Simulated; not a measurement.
Geometry relaxation of MoPd₃ (part 1 of 2)

The run: geometry relaxation of MoPd₃ (R-3m, 4 atoms in the cell). Method and program: DFT r2SCAN, scalar-relativistic, plane waves, PAW, no spin polarisation.

The structure derives from a Materials Project entry. It belongs to a series of runs on one base structure; here: structure listed in a database for this formula (R-3m, No. 166). Figures and captions count atoms from 1; the log counts them from 0 in places.

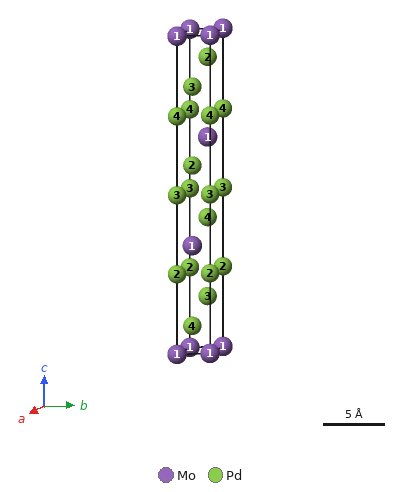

The starting structure (spheres-only view of the cell 3 times as large as that of the calculation, set on its symmetry axes, seen slightly off an axis; atoms are numbered from 1 in the order of the input).

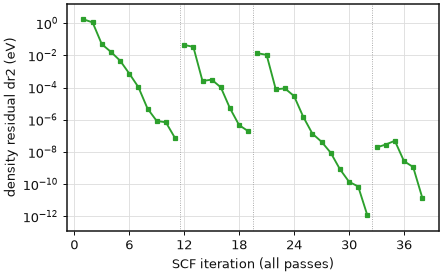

Convergence of the self-consistent field: density residual dr2 against the SCF iteration. The dotted lines part the SCF passes of the relaxation: geometry steps, rejected trials and re-solves on a re-selected basis. The passes take 11, 8, 13 and 6 iterations.

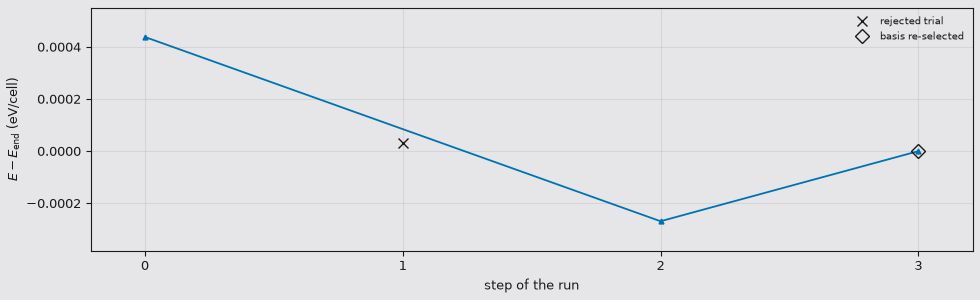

Progress of the relaxation, step by step (the first geometry is step 0 here and step 1 in the log). No atom moves by more than 0.005 Å relative to the cell. Cell: a = b 2.768 → 2.766 Å (−0.1 %), c 27.188 → 27.146 Å (−0.2 %). Volume −0.3 %. The space group stays R-3m (No. 166). After 2 geometry steps the energy has fallen by 0.7 meV per cell of the calculation. The largest force component goes from 0.019 to 0.00053 eV/Å. Pressure: −0.68 GPa at the start and −0.01 GPa at the end. The line search rejected the trial step at point 1 (counted from 0) and went back. A last SCF at the same geometry on a re-selected plane-wave basis shifts the energy by +0.3 meV per cell of the calculation.

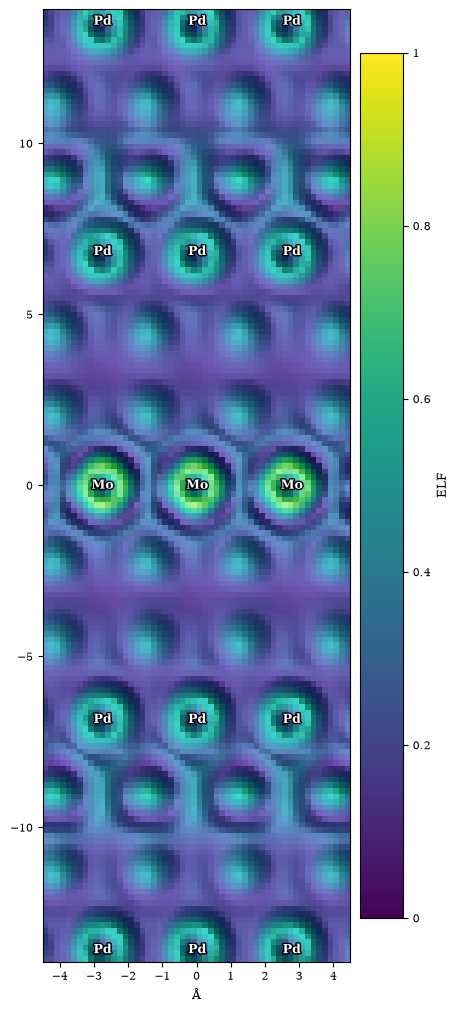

ELF on the (010) plane of the conventional cell. Atoms in the plane: Mo and Pd. Pd–Pd (2.77 Å): the ELF is about 0.20 at the midpoint; no localised pair between them. Mo–Mo (2.77 Å): the ELF is about 0.30 at the midpoint (no shared electron pair). The strong features right at Mo and Pd lie inside the PAW spheres (semicore, d or f shells) and say nothing about bonding. In a PAW calculation such maps are meaningful between the atoms, not at the nuclei.

The input and output of the run follow.

Input:
```yaml
crystal:
  lattice:
    - [1.3841720336, 0.7991520962, 9.0626781416]
    - [-1.3841720336, 0.7991520962, 9.0626781416]
    - [0.0, -1.5983041924, 9.0626781416]
  atoms:
    - { symbol: Mo, position: [0.0, 0.0, 0.0] }
    - { symbol: Pd, position: [0.25193555, 0.25193555, 0.25193555] }
    - { symbol: Pd, position: [0.5, 0.5, 0.5] }
    - { symbol: Pd, position: [0.74806445, 0.74806445, 0.74806445] }
basis:
  ecutwfc: 500
kpoints:
  mp_grid: { grid: [18, 18, 18] }
hamiltonian:
  xc: r2scan
scf:
  occupations: { method: gaussian, width: 0.1 }
output:
  forces: true
  stress: true
  eigenvalues: true
  write_density: true
  write_potential: true
  elf: true
  volumetric_format: npy
relax:
  adjacent_minimum: "off"
  f_tol: 0.01
  max_steps: 80
  cell: { stress_tol: 0.05 }
```

Launched with:
```bash
dft run input.yaml --threads 4 --pin off --max-ram 10240MiB --backend cpu --events-out ev --progress --plain --runs-dir out
```

What the program printed:
```
basis.fft_grid_basis auto: the FFT boxes are laid along the combinations [[1, -1, 0], [0, 1, 0], [0, -1, 1]] of the cell's own vectors, 2.768, 9.203 and 2.768 Å long. The dense box has 24×72×24 points. Along the cell's own vectors, as sized, it would have 72×72×72, 9.00 times as many. Of the 12 symmetry operations that the crystal satisfies within crystal.symmetry.tolerance (time reversal apart; of a slab, those that keep its plane) the dense box along the cell's own vectors carries 12, and the one as laid loses 8 of those. basis.fft_grid_basis: typed keeps the cell's own vectors: state it where this run's energies or levels are differenced outside the engine with another run's, or held beside a run that keeps those vectors. Those combinations have planes normal to reciprocal vector 3, as the cell's own vectors have. Each planar average written beside output.write_density, output.write_potential has a row for each plane of the box: 24. The volumetric files lie along those combinations, not along the cell's own vectors: a cube or XSF file states them, and fields.json those of NumPy files.
Engine: dft, x86_64-unknown-linux-gnu
Pseudopotentials: kind: paw
Pseudopotential: Mo, paw, valence charge 14, recommended cutoff 500 eV (meta_gga), Mo.paw
Pseudopotential: Pd, paw, valence charge 18, recommended cutoff 500 eV (meta_gga), Pd.paw
Functional definition: r2SCAN
  parameter k0 = 0.174
  parameter k1 = 0.065
  parameter a1 = 4.9479
  exchange = r2scan_x(k0 = k0, k1 = k1, a1 = a1)
  correlation = r2scan_c
Crystal: 4 atoms, lattice volume = 60.149 Å³
Basis set: ecut = 500 eV, 1509 PW (Γ), FFT grids on a1−a2, a2, −a2+a3, exchange–correlation on 96×288×96 points (64 copies of the dense FFT grid, shifted against one another)
Bands: 41, of which v1, the nominal top of the filled ones, is band 34 counted from 1 (33 counted from 0)
Symmetry: 12 space group operations
Space group: R-3m (ITA 166), of the structure as read, at distance tolerance 3.9e-5 Å
k-points: 580 of 5832
Non-local potential: Mo, projectors of the file, l = 0: 3, l = 1: 2, l = 2: 2, l = 3: 1
Non-local potential: Pd, projectors of the file, l = 0: 2, l = 1: 2, l = 2: 2, l = 3: 1
PAW form: soft (Blöchl's): semilocal exchange-correlation on the pseudo side does not see the compensation charge
PAW frozen core: Mo, regenerated for the run's functional (the file was generated under x = pbe(κ = 0.804, μ = 0.2195149727645171), c = pbe(β = 0.06672455060314922))
PAW frozen core: Pd, regenerated for the run's functional (the file was generated under x = pbe(κ = 0.804, μ = 0.2195149727645171), c = pbe(β = 0.06672455060314922))
PAW one-centre angular grid: Mo, 590 points (default); XC on 160 Gauss nodes
PAW one-centre angular grid: Pd, 590 points (default); XC on 160 Gauss nodes
Initial density: superposition of atomic densities (neutral atoms: chi_scale 0, normalization atom), corrected by the library's trained network
Initial wavefunctions: pseudopotential atomic-orbital guess
Functional: x = r2scan, c = r2scan; τ floored in thin density (d = 2e-4 eV/Å³)
SCF iter   1: F=—  HF=-25924.991769 eV  |F-HF|=—  |Δ(HF+E_count)|=         —  Δρ=3.01e-2  dr2=1.76e0  dr2_τ=7.75e-2  ethr=1.77e-3  ⟨swp⟩=6.0  Hψ=90062  notcnv=0  defer=33
preconditioner: auto → Kerker (q_TF=auto, 2.785 Å⁻¹)  [metal: Δε(μ)=0.002 eV  Ē_g=6.888 eV  σ=0.100 eV  W_gap=0.01  n_scr=26 (ndim 8)  ℏωp=28.7 eV  f_vac=0.000  D(μ)=3.82/eV (n_scr^D=44)]
SCF iter   2: F=—  HF=-25924.998620 eV  |F-HF|=—  |Δ(HF+E_count)|=   6.85e-3  Δρ=2.47e-2  dr2=1.14e0  dr2_τ=8.46e-2  ethr=1.77e-3  ⟨swp⟩=2.0  Hψ=31274  notcnv=0  defer=818
SCF iter   3: F=—  HF=-25924.969199 eV  |F-HF|=—  |Δ(HF+E_count)|=   2.94e-2  Δρ=8.03e-3  dr2=5.09e-2  dr2_τ=2.05e-3  ethr=1.68e-3  ⟨swp⟩=2.0  Hψ=24503  notcnv=0  defer=818
SCF iter   4: F=—  HF=-25924.967935 eV  |F-HF|=—  |Δ(HF+E_count)|=   1.26e-3  Δρ=4.77e-3  dr2=1.67e-2  dr2_τ=1.61e-3  ethr=7.48e-5  ⟨swp⟩=1.0  Hψ=25653  notcnv=0  defer=802
SCF iter   5: F=—  HF=-25924.967551 eV  |F-HF|=—  |Δ(HF+E_count)|=   3.84e-4  Δρ=1.75e-3  dr2=4.79e-3  dr2_τ=7.30e-5  ethr=2.46e-5  ⟨swp⟩=1.0  Hψ=23750  notcnv=0  defer=798
SCF iter   6: F=—  HF=-25924.967517 eV  |F-HF|=—  |Δ(HF+E_count)|=   3.43e-5  Δρ=8.12e-4  dr2=7.60e-4  dr2_τ=4.55e-5  ethr=7.04e-6  ⟨swp⟩=1.0  Hψ=23211  notcnv=0  defer=790
SCF iter   7: F=—  HF=-25924.967551 eV  |F-HF|=—  |Δ(HF+E_count)|=   3.45e-5  Δρ=2.99e-4  dr2=1.08e-4  dr2_τ=3.02e-6  ethr=1.12e-6  ⟨swp⟩=1.2  Hψ=23214  notcnv=0  defer=789
SCF iter   8: F=—  HF=-25924.967561 eV  |F-HF|=—  |Δ(HF+E_count)|=   1.03e-5  Δρ=9.78e-5  dr2=4.98e-6  dr2_τ=3.87e-7  ethr=1.58e-7  ⟨swp⟩=1.3  Hψ=23445  notcnv=0  defer=789
SCF iter   9: F=—  HF=-25924.967563 eV  |F-HF|=—  |Δ(HF+E_count)|=   1.66e-6  Δρ=3.14e-5  dr2=8.60e-7  dr2_τ=1.81e-8  ethr=7.32e-9  ⟨swp⟩=2.0  Hψ=32784  notcnv=0  defer=789
SCF iter  10: F=—  HF=-25924.967563 eV  |F-HF|=—  |Δ(HF+E_count)|=   1.67e-7  Δρ=1.43e-5  dr2=7.07e-7  dr2_τ=9.04e-9  ethr=1.26e-9  ⟨swp⟩=2.0  Hψ=36314  notcnv=0  defer=789
SCF iter  11: F=-25924.967563 eV  HF=-25924.967563 eV  |F-HF|=7.03e-8  |Δ(HF+E_count)|=   1.80e-9  Δρ=5.70e-6  dr2=7.44e-8  dr2_τ=1.38e-9  ethr=1.47e-10  ⟨swp⟩=10.3  Hψ=148364  notcnv=0
SCF 1 converged in 11 iterations: F = -25924.967563 eV  dr2 = 7.44e-8
  greatest PAW one-centre occupation: 1.003 electrons in one spin orbital (limit 2), on the Pd atom at site 2 (counted from 0), in its partial waves of l = 0
relax step   1: F+E_penalty+E_count = -25924.96756320 eV  Δ(F+E_penalty+E_count) = +0.000e0 eV  max|allowed force component| = 1.935e-2 eV/Å  Δτ_max = 0.0000 Å  P = -0.680 GPa  Ω = 60.149 Å³  (11 SCF iters, dr2 threshold 1.00e-7 eV, accepted)
Crystal: 4 atoms, lattice volume = 59.728 Å³
Basis set: ecut = 500 eV, 1479 PW (Γ), FFT grids on a1−a2, a2, −a2+a3, exchange–correlation on 96×288×96 points (64 copies of the dense FFT grid, shifted against one another)
Initial density: handed on by an earlier stage of this run
Initial wavefunctions: those handed on with the density
iter 1 solved again at ethr=6.63e-5 eV; its pass at ethr=3.10e-3 eV (dr2=4.51e-2 eV) is discarded
SCF iter   1: F=—  HF=-25924.963242 eV  |F-HF|=—  |Δ(HF+E_count)|=         —  Δρ=3.85e-3  dr2=4.54e-2  dr2_τ=5.08e-3  ethr=6.63e-5  ⟨swp⟩=1.0  Hψ=80390  notcnv=0
preconditioner: auto → Kerker (q_TF=auto, 2.788 Å⁻¹)  [metal: Δε(μ)=0.001 eV  Ē_g=6.824 eV  σ=0.100 eV  W_gap=0.00  n_scr=26 (ndim 8)  ℏωp=28.8 eV  f_vac=0.000  D(μ)=5.46/eV (n_scr^D=64)]
SCF iter   2: F=—  HF=-25924.969005 eV  |F-HF|=—  |Δ(HF+E_count)|=   5.76e-3  Δρ=4.29e-3  dr2=3.42e-2  dr2_τ=2.34e-3  ethr=6.63e-5  ⟨swp⟩=1.0  Hψ=23780  notcnv=0
SCF iter   3: F=—  HF=-25924.968015 eV  |F-HF|=—  |Δ(HF+E_count)|=   9.90e-4  Δρ=7.37e-4  dr2=2.60e-4  dr2_τ=3.44e-5  ethr=5.03e-5  ⟨swp⟩=1.0  Hψ=23780  notcnv=0
SCF iter   4: F=—  HF=-25924.967982 eV  |F-HF|=—  |Δ(HF+E_count)|=   3.24e-5  Δρ=3.40e-4  dr2=3.17e-4  dr2_τ=4.66e-6  ethr=3.82e-7  ⟨swp⟩=1.9  Hψ=29220  notcnv=0
SCF iter   5: F=—  HF=-25924.967973 eV  |F-HF|=—  |Δ(HF+E_count)|=   9.59e-6  Δρ=2.80e-4  dr2=1.05e-4  dr2_τ=3.50e-6  ethr=3.82e-7  ⟨swp⟩=2.8  Hψ=43937  notcnv=0
SCF iter   6: F=—  HF=-25924.967970 eV  |F-HF|=—  |Δ(HF+E_count)|=   2.89e-6  Δρ=8.49e-5  dr2=5.24e-6  dr2_τ=2.16e-7  ethr=1.54e-7  ⟨swp⟩=1.0  Hψ=24125  notcnv=0
SCF iter   7: F=—  HF=-25924.967969 eV  |F-HF|=—  |Δ(HF+E_count)|=   5.48e-7  Δρ=2.54e-5  dr2=4.70e-7  dr2_τ=2.41e-8  ethr=7.71e-9  ⟨swp⟩=2.0  Hψ=41129  notcnv=0
SCF iter   8: F=-25924.967969 eV  HF=-25924.967969 eV  |F-HF|=1.23e-7  |Δ(HF+E_count)|=   8.92e-8  Δρ=1.60e-5  dr2=1.97e-7  dr2_τ=6.72e-9  ethr=5.88e-10  ⟨swp⟩=8.0  Hψ=138583  notcnv=0
SCF 2 converged in 8 iterations: F = -25924.967969 eV  dr2 = 1.97e-7
relax step   2: F+E_penalty+E_count = -25924.96796910 eV  Δ(F+E_penalty+E_count) = -4.059e-4 eV  max|allowed force component| = 2.794e-2 eV/Å  Δτ_max = 0.0012 Å  P = +0.845 GPa  Ω = 59.728 Å³  energy of the carried Pulay correction = +6.008e-4 eV  (8 SCF iters, dr2 threshold 4.00e-7 eV, rejected (line search))
Crystal: 4 atoms, lattice volume = 59.959 Å³
iter 1 solved again at ethr=2.01e-5 eV; its pass at ethr=3.10e-3 eV (dr2=1.37e-2 eV) is discarded
```

Time and hardware: the r2SCAN cell relaxation behind this (4 atoms in its input) took 93 s of wall time on 4 threads of Intel Xeon 6975P-C (Granite Rapids), with a peak memory of 1.6 GiB. The host was shared with other jobs. The program was a development build.
